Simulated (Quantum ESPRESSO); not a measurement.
# Neighbours in CsH, shell by shell

CsH (space group Fm3̄m, No. 225); a = 6.247 Å. This is the relaxed structure, by PBEsol in Quantum ESPRESSO.

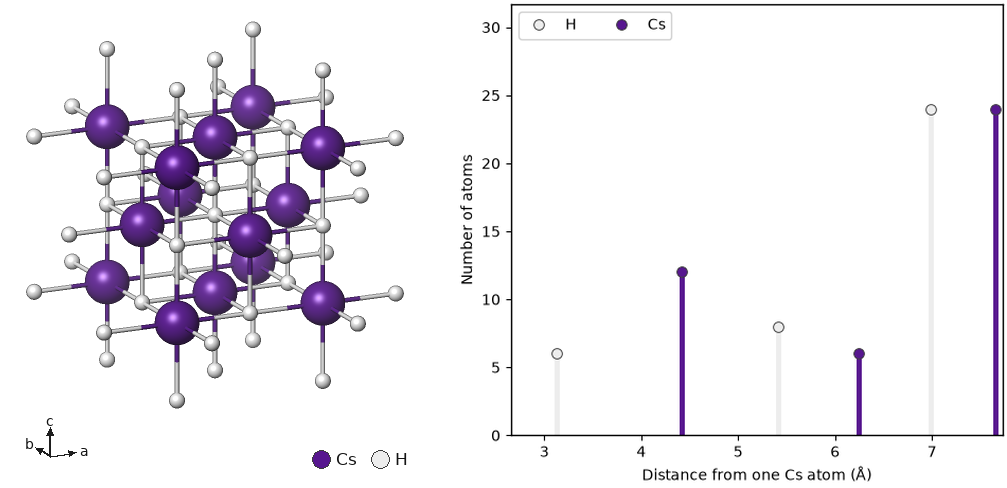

Counting outward from one Cs, the atoms come in shells: 6 H at 3.12 Å, 12 Cs at 4.42 Å, 8 H at 5.41 Å and 6 Cs at 6.25 Å. These are the distances at which a pair distribution function of the crystal peaks. The nearest other Cs atoms lie 4.42 Å away, 1.41 times as far as the first shell.

```
distance (Å)  element  atoms
       3.123        H      6
       4.417       Cs     12
       5.410        H      8
       6.247       Cs      6
       6.984        H     24
       7.650       Cs     24
```

The run (Quantum ESPRESSO's pw.x, cell relaxation, PBEsol, CsH, 2 atoms, k-mesh 8×8×8, cutoff 612.3 eV) took 32 s on 4 MPI ranks of Intel Xeon Platinum 8375C at 2.90GHz (Ice Lake), shared host.

[This study's Quantum ESPRESSO runs used version 7.5.]
